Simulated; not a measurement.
# C₄H₁₂O₄Zr: single points with varied inputs

How do the results and run time of C₄H₁₂O₄Zr respond when the settings are drawn wide?

Program: an electronic-structure code, Gaussian basis. Level of theory: the settings change from run to run. These are calculated values, not measurements.

## (1) The relaxed structure

An earlier PBE0-D4 in a triple-zeta def2 set relaxation fixed the geometry. Zr takes a core potential in def2 sets; no spin-orbit term is included.

21 atoms, charge 0, spin multiplicity 1.

Atoms are counted from 1 here; the program's logs count them from 0.

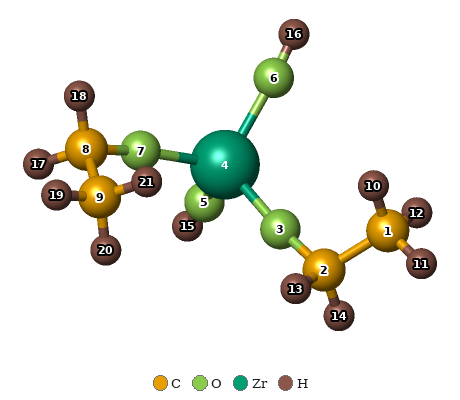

The structure; carbon amber, oxygen green, zirconium teal, hydrogen brown; atoms are numbered from 1 in the order of the file.

## (2) HSE06/def2-SVPD

This run has coordinates scaled by 1.12, relativity set to scalar.

Contents of in.yaml:

```yaml
crystal:
  periodic: [false, false, false]
  atoms:
    - {symbol: C, position_ang: [2.938952, 1.638526, -1.437012]}
    - {symbol: C, position_ang: [1.847727, 0.424622, -1.894455]}
    - {symbol: O, position_ang: [0.448948, 0.635299, -1.243641]}
    - {symbol: Zr, position_ang: [-1.385298, 1.059026, -0.200324]}
    - {symbol: O, position_ang: [-3.016699, 1.197824, -1.620327]}
    - {symbol: O, position_ang: [-1.174483, 2.909011, 0.906429]}
    - {symbol: O, position_ang: [-1.748165, -0.563795, 1.169996]}
    - {symbol: C, position_ang: [-1.709034, -1.837142, 2.065352]}
    - {symbol: C, position_ang: [-0.354715, -2.799266, 1.726016]}
    - {symbol: H, position_ang: [3.089103, 1.646786, -0.222772]}
    - {symbol: H, position_ang: [4.030377, 1.454895, -1.960668]}
    - {symbol: H, position_ang: [2.526034, 2.738272, -1.778670]}
    - {symbol: H, position_ang: [2.283229, -0.677410, -1.564605]}
    - {symbol: H, position_ang: [1.724414, 0.410354, -3.117868]}
    - {symbol: H, position_ang: [-3.807639, 1.043690, -2.316641]}
    - {symbol: H, position_ang: [-1.224314, 3.831386, 1.435988]}
    - {symbol: H, position_ang: [-2.738726, -2.485302, 1.887925]}
    - {symbol: H, position_ang: [-1.697557, -1.498825, 3.247430]}
    - {symbol: H, position_ang: [-0.343188, -3.794783, 2.438665]}
    - {symbol: H, position_ang: [-0.366573, -3.160852, 0.557234]}
    - {symbol: H, position_ang: [0.677616, -2.172305, 1.921959]}
basis:
  gaussian: {orbitals: def2-SVPD}
hamiltonian: {xc: {name: HSE06}, pseudopotentials: {relativity: scalar}}
output: {forces: true}
```

On the command line:

```bash
dft run in.yaml --threads 4 --pin off --events-out ev --progress --plain --max-ram 66560MiB --backend cpu
```

Standard output (excerpt; [...] marks lines left out):

```text
Functional definition: HSE06
  name "HSE06"
  cite "Heyd, Scuseria & Ernzerhof, J. Chem. Phys. 118, 8207 (2003) doi:10.1063/1.1564060"
  cite "Krukau, Vydrov, Izmaylov & Scuseria, J. Chem. Phys. 125, 224106 (2006) doi:10.1063/1.2404663"
  cite "Heyd & Scuseria, J. Chem. Phys. 120, 7274 (2004) doi:10.1063/1.1668634"
  cite "Ernzerhof & Perdew, J. Chem. Phys. 109, 3313 (1998) doi:10.1063/1.476928"
  cite "Perdew, Burke & Ernzerhof, Phys. Rev. Lett. 77, 3865 (1996) doi:10.1103/PhysRevLett.77.3865"
  parent pbe
[...]
  # The whole range is PBE's own exchange, as in plane waves. The composition of these papers is wPBEh.
[...]
2540 factors; their error is unknown
321 factors; integrals over basis functions are off by at most 3.1e-7 eV
[...]
mean field -13796.02915312 eV, -506.9947200927 hartree, gradient 5.1e-5 eV, S^2 0.000000; 0 other end points of the search recorded, 0 dependent functions left out
[...]
reference -13796.02923415 eV, -506.9947230705 hartree; 40, 40 occupied and 262, 262 virtual orbitals, 2540 factors
Total energy: -13796.02923415 eV, -506.9947230705 hartree
Relativity: scalar
Atom 0 at     2.938952     1.638526    -1.437012 Å, force    -0.343748    -0.024997     0.104711 eV/Å
Atom 1 at     1.847727     0.424622    -1.894455 Å, force    -0.290319     0.227467     0.280929 eV/Å
Atom 2 at     0.448948     0.635299    -1.243641 Å, force     0.346764     0.230717     0.139781 eV/Å
[...]
Atom 5 at    -1.174483     2.909011     0.906429 Å, force    -0.471446     0.313333     0.104573 eV/Å
Atom 6 at    -1.748165    -0.563795     1.169996 Å, force     0.649521    -0.397511    -0.079252 eV/Å
Atom 7 at    -1.709034    -1.837142     2.065352 Å, force     0.234441     0.259582    -0.345035 eV/Å
Atom 8 at    -0.354715    -2.799266     1.726016 Å, force    -0.079779     0.300772    -0.155414 eV/Å
Atom 9 at     3.089103     1.646786    -0.222772 Å, force    -0.427593    -0.089045    -3.033289 eV/Å
Atom 10 at     4.030377     1.454895    -1.960668 Å, force    -2.747218     0.328709     1.224364 eV/Å
Atom 11 at     2.526034     2.738272    -1.778670 Å, force     0.966118    -2.791853     0.817725 eV/Å
Atom 12 at     2.283229    -0.677410    -1.564605 Å, force    -1.242756     2.794385    -0.644425 eV/Å
Atom 13 at     1.724414     0.410354    -3.117868 Å, force     0.104563     0.160804     3.123673 eV/Å
Atom 14 at    -3.807639     1.043690    -2.316641 Å, force     3.282587     0.503817     2.887162 eV/Å
Atom 15 at    -1.224314     3.831386     1.435988 Å, force     0.105074    -3.815676    -2.204395 eV/Å
Atom 16 at    -2.738726    -2.485302     1.887925 Å, force     2.581470     1.754547     0.227172 eV/Å
Atom 17 at    -1.697557    -1.498825     3.247430 Å, force     0.060415    -0.639143    -3.060393 eV/Å
Atom 18 at    -0.343188    -3.794783     2.438665 Å, force    -0.155781     2.498856    -1.692417 eV/Å
Atom 19 at    -0.366573    -3.160852     0.557234 Å, force    -0.047501     0.942786     2.912524 eV/Å
Atom 20 at     0.677616    -2.172305     1.921959 Å, force    -2.628434    -1.500465    -0.461322 eV/Å
Dipole moment:     0.156918    -0.159074     0.013655 e Å
```

It took 23 s on 4 threads, shared host.

Largest force 4.408 eV/Å, dipole 1.08 D.

## (3) wPBEh/def2-TZVPD

Contents of in.yaml:

```yaml
crystal:
  periodic: [false, false, false]
  atoms:
    - {symbol: C, position_ang: [2.624065, 1.462970, -1.283047]}
    - {symbol: C, position_ang: [1.649756, 0.379126, -1.691478]}
    - {symbol: O, position_ang: [0.400847, 0.567231, -1.110394]}
    - {symbol: Zr, position_ang: [-1.236873, 0.945559, -0.178861]}
    - {symbol: O, position_ang: [-2.693481, 1.069486, -1.446720]}
    - {symbol: O, position_ang: [-1.048645, 2.597331, 0.809312]}
    - {symbol: O, position_ang: [-1.560862, -0.503388, 1.044639]}
    - {symbol: C, position_ang: [-1.525924, -1.640306, 1.844064]}
    - {symbol: C, position_ang: [-0.316710, -2.499344, 1.541086]}
    - {symbol: H, position_ang: [2.758128, 1.470345, -0.198904]}
    - {symbol: H, position_ang: [3.598551, 1.299014, -1.750597]}
    - {symbol: H, position_ang: [2.255388, 2.444886, -1.588098]}
    - {symbol: H, position_ang: [2.038598, -0.604830, -1.396969]}
    - {symbol: H, position_ang: [1.539655, 0.366387, -2.783811]}
    - {symbol: H, position_ang: [-3.399678, 0.931866, -2.068429]}
    - {symbol: H, position_ang: [-1.093137, 3.420881, 1.282132]}
    - {symbol: H, position_ang: [-2.445291, -2.219020, 1.685648]}
    - {symbol: H, position_ang: [-1.515675, -1.338236, 2.899491]}
    - {symbol: H, position_ang: [-0.306418, -3.388199, 2.177380]}
    - {symbol: H, position_ang: [-0.327297, -2.822189, 0.497531]}
    - {symbol: H, position_ang: [0.605014, -1.939558, 1.716035]}
basis:
  gaussian: {orbitals: def2-TZVPD}
hamiltonian: {xc: {name: wPBEh}}
output: {forces: true}
```

On the command line:

```bash
dft run in.yaml --threads 4 --pin off --events-out ev --progress --plain --max-ram 66560MiB --backend cuda --devices 0, --max-vram 37GiB
```

Standard output (excerpt; [...] marks lines left out):

```text
Functional definition: wPBEh
  name "wPBEh"
  cite "Heyd, Scuseria & Ernzerhof, J. Chem. Phys. 118, 8207 (2003) doi:10.1063/1.1564060"
  cite "Krukau, Vydrov, Izmaylov & Scuseria, J. Chem. Phys. 125, 224106 (2006) doi:10.1063/1.2404663"
  cite "Heyd & Scuseria, J. Chem. Phys. 120, 7274 (2004) doi:10.1063/1.1668634"
  cite "Ernzerhof & Perdew, J. Chem. Phys. 109, 3313 (1998) doi:10.1063/1.476928"
  cite "Perdew, Burke & Ernzerhof, Phys. Rev. Lett. 77, 3865 (1996) doi:10.1103/PhysRevLett.77.3865"
  parent pbe
[...]
2443 factors; their error is unknown
307 factors; integrals over basis functions are off by at most 2.7e-7 eV
[...]
mean field -13811.46231165 eV, -507.5618782076 hartree, gradient 1.4e-5 eV, S^2 0.000000; 0 other end points of the search recorded, 0 dependent functions left out
[...]
Atom 11 at     2.255388     2.444886    -1.588098 Å, force     0.009194    -0.004780     0.001521 eV/Å
Atom 12 at     2.038598    -0.604830    -1.396969 Å, force    -0.001338     0.007740    -0.007527 eV/Å
Atom 13 at     1.539655     0.366387    -2.783811 Å, force     0.002150    -0.003053     0.008674 eV/Å
Atom 14 at    -3.399678     0.931866    -2.068429 Å, force    -0.026249    -0.008040    -0.023292 eV/Å
Atom 15 at    -1.093137     3.420881     1.282132 Å, force    -0.004971     0.031938     0.019492 eV/Å
Atom 16 at    -2.445291    -2.219020     1.685648 Å, force     0.002688     0.003974     0.003376 eV/Å
Atom 17 at    -1.515675    -1.338236     2.899491 Å, force    -0.004066    -0.001599    -0.004224 eV/Å
Atom 18 at    -0.306418    -3.388199     2.177380 Å, force     0.000349     0.004299    -0.003350 eV/Å
Atom 19 at    -0.327297    -2.822189     0.497531 Å, force     0.001615    -0.006528     0.005321 eV/Å
Atom 20 at     0.605014    -1.939558     1.716035 Å, force    -0.000250    -0.008261     0.003855 eV/Å
Dipole moment:     0.055979    -0.075861     0.000252 e Å
```

It took 20 s on 1 × H100 (card shared with other runs) with 4 threads, shared host.

Largest force 0.101 eV/Å, dipole 0.45 D.

## (4) B97M-V/ANO-RCC-VTZP

This run has multiplicity 3, a point charge of 2.00 e beside it, high accuracy.

Changes to in.yaml since step 3:

```diff
@@ -25,4 +25,6 @@
 basis:
-  gaussian: {orbitals: def2-TZVPD}
-hamiltonian: {xc: {name: wPBEh}}
+  gaussian: {orbitals: ANO-RCC-VTZP, point_charges: [{charge: 2.00, position_ang: [7.399, -0.561, 0.744]}]}
+magnetization: {spin_polarized: true, initial_magnetization: 2}
+hamiltonian: {xc: {name: B97M-V}}
+accuracy: high
 output: {forces: true}
```

Launched as before.

Standard output (excerpt; [...] marks lines left out):

```text
Functional definition: B97M-V
  name "B97M-V"
  cite "Mardirossian & Head-Gordon, J. Chem. Phys. 142, 074111 (2015) doi:10.1063/1.4907719"
  cite "Becke, J. Chem. Phys. 107, 8554 (1997) doi:10.1063/1.475007"
  cite "Vydrov & Van Voorhis, J. Chem. Phys. 133, 244103 (2010) doi:10.1063/1.3521275"
  # Of w^i u^j: cxij and so on, Table III.
[...]
  gx(w, u) = cx00 + cx01*u + cx02*u^2 + (cx10 + cx11*u)*w
  gss(w, u) = css00 + css02*u^2 + css10*w + (css32*w^3 + css42*w^4)*u^2
  gos(w, u) = cos00 + cos01*u + cos03*u^3 + cos10*w + cos32*w^3*u^2
[...]
      + integral(e_c_pw_mod_opposite_spin*gos(b97_w_opposite, b97_u_opposite)) + vv10(b, c)
9241 factors; integrals over basis functions are off by at most 4.7e-9 eV
[...]
mean field -110441.41414696 eV, -4058.6471100217 hartree, gradient 3.6e-8 eV, S^2 2.009014; 10 other end points of the search recorded, 0 dependent functions left out
[...]
Atom 11 at     2.255388     2.444886    -1.588098 Å, force     0.245531    -0.199055     0.123081 eV/Å
Atom 12 at     2.038598    -0.604830    -1.396969 Å, force    -0.064090    -0.216244     0.046187 eV/Å
Atom 13 at     1.539655     0.366387    -2.783811 Å, force    -0.078348    -0.381216     0.118235 eV/Å
Atom 14 at    -3.399678     0.931866    -2.068429 Å, force    -0.114237     0.029669    -0.079963 eV/Å
Atom 15 at    -1.093137     3.420881     1.282132 Å, force    -0.033379     0.088363     0.008576 eV/Å
Atom 16 at    -2.445291    -2.219020     1.685648 Å, force     0.256113     0.118755    -0.172658 eV/Å
Atom 17 at    -1.515675    -1.338236     2.899491 Å, force     0.148267     0.039504    -0.294745 eV/Å
Atom 18 at    -0.306418    -3.388199     2.177380 Å, force    -0.198872     0.303685    -0.092974 eV/Å
Atom 19 at    -0.327297    -2.822189     0.497531 Å, force    -0.041879     0.049083     0.214324 eV/Å
Atom 20 at     0.605014    -1.939558     1.716035 Å, force    -0.181170    -0.041132    -0.003281 eV/Å
Dipole moment:    -4.555610    -0.407097     0.301520 e Å
```

It took 4.2 min on 1 × H100 (card shared with other runs) with 4 threads, shared host; peak host memory 4.5 GiB.

Largest force 2.818 eV/Å, dipole 22.02 D, ⟨S²⟩ 2.009.

## (5) wB97M-V/def2-TZVPP

Set apart from the defaults: charge -1, multiplicity 2, restricted open-shell orbitals.

Changes to in.yaml since step 4:

```diff
@@ -25,6 +25,5 @@
 basis:
-  gaussian: {orbitals: ANO-RCC-VTZP, point_charges: [{charge: 2.00, position_ang: [7.399, -0.561, 0.744]}]}
-magnetization: {spin_polarized: true, initial_magnetization: 2}
-hamiltonian: {xc: {name: B97M-V}}
-accuracy: high
-output: {forces: true}
+  gaussian: {orbitals: def2-TZVPP}
+total_charge: -1
+magnetization: {spin_polarized: false, initial_magnetization: 1}
+hamiltonian: {xc: {name: wB97M-V}}
```

Launched as before.

Standard output (excerpt; [...] marks lines left out):

```text
Functional definition: wB97M-V
  name "wB97M-V"
  cite "Mardirossian & Head-Gordon, J. Chem. Phys. 144, 214110 (2016) doi:10.1063/1.4952647"
  cite "Becke, J. Chem. Phys. 107, 8554 (1997) doi:10.1063/1.475007"
  cite "Vydrov & Van Voorhis, J. Chem. Phys. 133, 244103 (2010) doi:10.1063/1.3521275"
  # Of w^i u^j: cxij and so on, Table III.
[...]
  gx(w, u) = 1 - cx + cx01*u + cx10*w
  gss(w, u) = css00 + css04*u^4 + css10*w + css20*w^2 + css43*w^4*u^3
  gos(w, u) = cos00 + cos10*w + (cos20 + cos21*u)*w^2 + (cos60 + cos61*u)*w^6
[...]
      + integral(e_c_pw_mod_opposite_spin*gos(b97_w_opposite, b97_u_opposite)) + vv10(b, c)
2362 factors; their error is unknown
604 factors; integrals over basis functions are off by at most 1.0e-5 eV
[...]
mean field -13816.49252679 eV, -507.7467352046 hartree, gradient 1.6e-5 eV, S^2 0.750000; 6 other end points of the search recorded, 0 dependent functions left out
reference -13816.49260896 eV, -507.7467382242 hartree; 41, 40 occupied and 431, 432 virtual orbitals, 2362 factors
Total energy: -13816.49260896 eV, -507.7467382242 hartree
```

Run time: 32 s. Hardware: 1 × H100 (card shared with other runs) with 4 threads, shared host.

(Continued in part 2 of 2.)

Hardware for the timed runs behind this: 4 threads (processor not recorded), plus one NVIDIA H100 GPU for 3 of the runs. Some GPUs were shared, and the program was a development build.
